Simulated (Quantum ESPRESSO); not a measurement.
## A series of single points on CoSi$_{2}$

System: CoSi$_{2}$ (Fm-3m, 3 atoms in the cell).
Method: Kohn-Sham DFT of a periodic cell, LDA, GBRV 1.5 LDA, spin-polarised (Quantum ESPRESSO 7.5).

The 7 runs differ only in the geometry, by an even scaling of the cell at fixed fractional positions. The structure derives from an entry of the Crystallography Open Database.

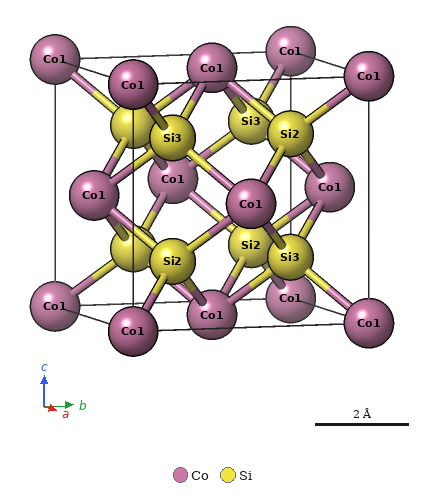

Figure 1. The structure of run 4 (ball-and-stick view of the cell 4 times as large as that of the calculation, set on its symmetry axes, seen slightly off an axis; atoms are numbered from 1 in the order of the input).

**Input of run 4**
```
&CONTROL
  calculation = 'scf'
  prefix = 'pwscf'
  outdir = './tmp'
  pseudo_dir = './pseudo'
  tprnfor = .true.
  tstress = .true.
  disk_io = 'nowf'
/
&SYSTEM
  ibrav = 0
  nat = 3
  ntyp = 2
  ecutwfc = 56
  ecutrho = 448
  nbnd = 22
  occupations = 'smearing'
  smearing = 'fd'
  degauss = 0.00367493
  nspin = 2
  starting_magnetization(1) = 0.1176
  starting_magnetization(2) = 0
/
&ELECTRONS
  conv_thr = 6d-10
  electron_maxstep = 120
  mixing_beta = 0.3
/
ATOMIC_SPECIES
Co    58.9332 co_lda_v1.2.uspp.F.UPF
Si    28.0850 si_lda_v1.uspp.F.UPF
CELL_PARAMETERS angstrom
   0.0000000000    2.6780000000    2.6780000000
   2.6780000000    0.0000000000    2.6780000000
   2.6780000000    2.6780000000    0.0000000000
ATOMIC_POSITIONS crystal
Co     0.0000000000    0.0000000000    0.0000000000
Si     0.7500000000    0.7500000000    0.7500000000
Si     0.2500000000    0.2500000000    0.2500000000
K_POINTS automatic
9 9 9 0 0 0
```

Command:
```bash
OMP_NUM_THREADS=1 mpirun -n 2 pw.x -nk 2 -in pw.in > pw.out
```

Run 6 differs from it as follows:
```diff
-   0.0000000000    2.6780000000    2.6780000000
-   2.6780000000    0.0000000000    2.6780000000
-   2.6780000000    2.6780000000    0.0000000000
+   0.0000000000    2.7132408834    2.7132408834
+   2.7132408834    0.0000000000    2.7132408834
+   2.7132408834    2.7132408834    0.0000000000
```

**Results, with one run withheld**

```csv
run,volume per atom (Å³),"free energy per atom, from the lowest run given (meV)",pressure (GPa)
1,12.036,1.81,3.34
2,12.292,0.00,−1.07
3,12.548,4.79,−4.98
4,12.804,15.48,−8.45
5,13.060,31.42,−11.55
6,13.316,?,?
7,13.572,76.77,−16.74
```

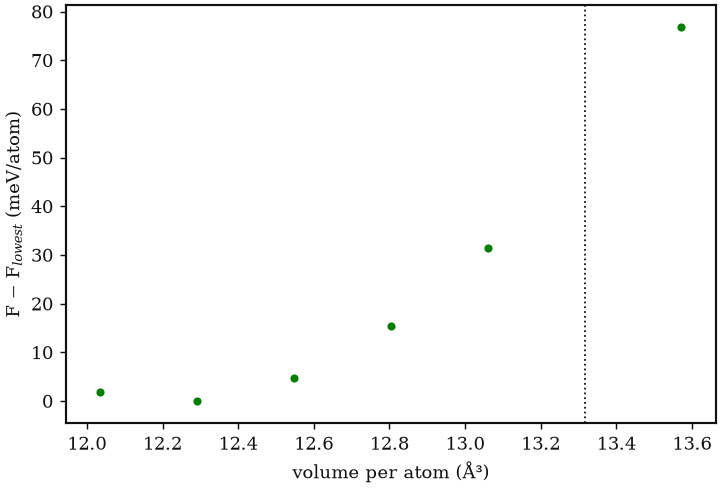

Figure 2. Free energy per atom of the runs given; the dotted line marks run 6.

Fit the runs given and predict run 6.

A cubic polynomial in V^(−2/3) (the Birch–Murnaghan form), fitted to the 6 runs given, misses them by at most 0.01 meV per atom. With x = V^(−2/3) − 0.18369 Å⁻², it reads F = 10.561 − 4568.9 x + 4.8138e+05 x² + 7.4353e+05 x³ (meV per atom). At run 6 it gives 52.02 meV per atom, and the run itself gives 52.04. The slope of the fit gives a pressure −dF/dV of −14.24 GPa there, and the run prints −14.28 GPa. The fit has its minimum at 12.230 Å³ per atom, where V d²F/dV² gives 203 GPa: the bulk modulus at this level, since symmetry fixes the shape and the positions.

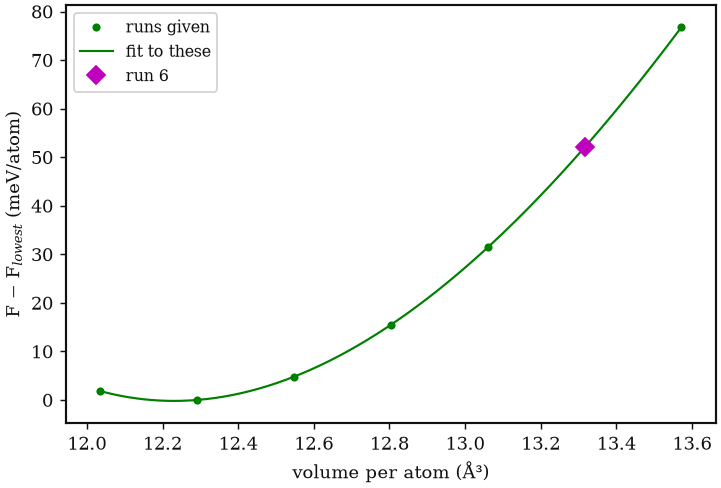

Figure 3. The fit and the withheld run.

**Some lines of the output (run 6)**
```
[...]
     total energy              =    -317.70992439 Ry
     total energy              =    -317.72658118 Ry
     total energy              =    -317.72661574 Ry
     total energy              =    -317.72630284 Ry
     total energy              =    -317.72643102 Ry
     total energy              =    -317.72643416 Ry
     total energy              =    -317.72643459 Ry
     total energy              =    -317.72643462 Ry
     total energy              =    -317.72643463 Ry
     the Fermi energy is    11.8741 ev
!    total energy              =    -317.72643463 Ry
     The total energy is F=E-TS. E is the sum of the following terms:
     Computing stress (Cartesian axis) and pressure
          total   stress  (Ry/bohr**3)                   (kbar)     P=     -142.79
```

Run times: 7 timed runs behind this (LDA single point; inputs of 3 atoms) needed 35 to 43 s of wall time each (median 38 s), on 2 MPI ranks of Intel Xeon Platinum 8488C (Sapphire Rapids). The hosts were shared with other jobs.
